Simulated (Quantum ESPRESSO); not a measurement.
# Electron–phonon coupling in Pb

Lead (Pb) in the cubic space group Fm3̄m, a = 4.944 Å. Computed with PBEsol in Quantum ESPRESSO: phonons by linear response on 4 × 4 × 4 wavevectors, at the computed lattice constants.

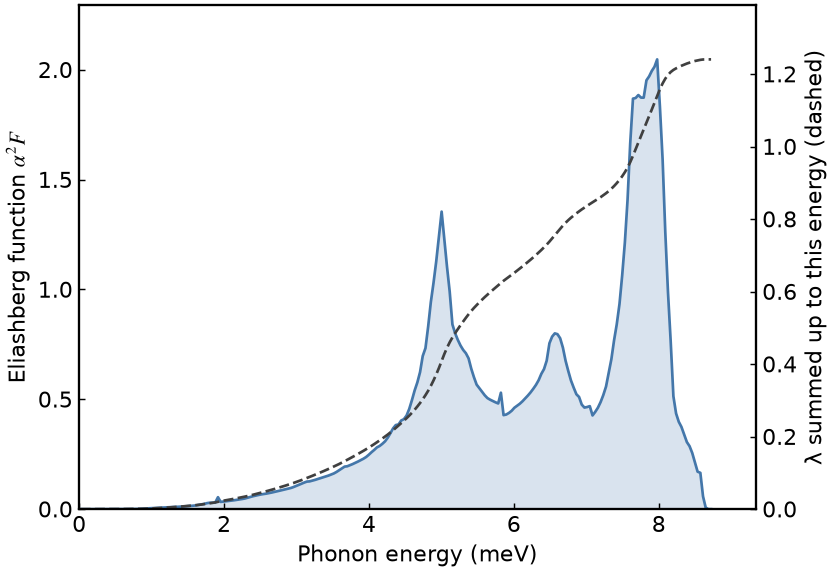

α²F counts the phonons at each energy, weighted by how strongly they scatter electrons at the Fermi level; λ is twice the integral of α²F(ω)/ω. The dashed line ends at λ = 1.25. Half of it comes from phonons under 5.8 meV, although α²F peaks at 8.0 meV: each phonon counts with one over its energy. The logarithmic mean of the phonon energies, weighted by the coupling, is 5.5 meV.

Spin–orbit coupling is left out; with Pb in the crystal it can change these values noticeably.

Measured cost of this study's runs, whether or not they are used above (PBEsol, Pb, 1 atom, k-mesh 12×12×12, cutoff 62 Ry, q-mesh 4×4×4), on shared hosts:

| program | run | hardware | wall time |
| --- | --- | --- | --- |
| Quantum ESPRESSO's ph.x | phonons by linear response | 4 MPI ranks of Intel Xeon at 2.70GHz | 39 min |
| Quantum ESPRESSO's matdyn.x | phonon density of states, Eliashberg function | 1 thread of Intel Xeon at 2.70GHz | 9.8 s |

Each time is that of one step. Some steps read the files of earlier runs, which need not all be listed here.

[This study's Quantum ESPRESSO runs used version 7.5.]
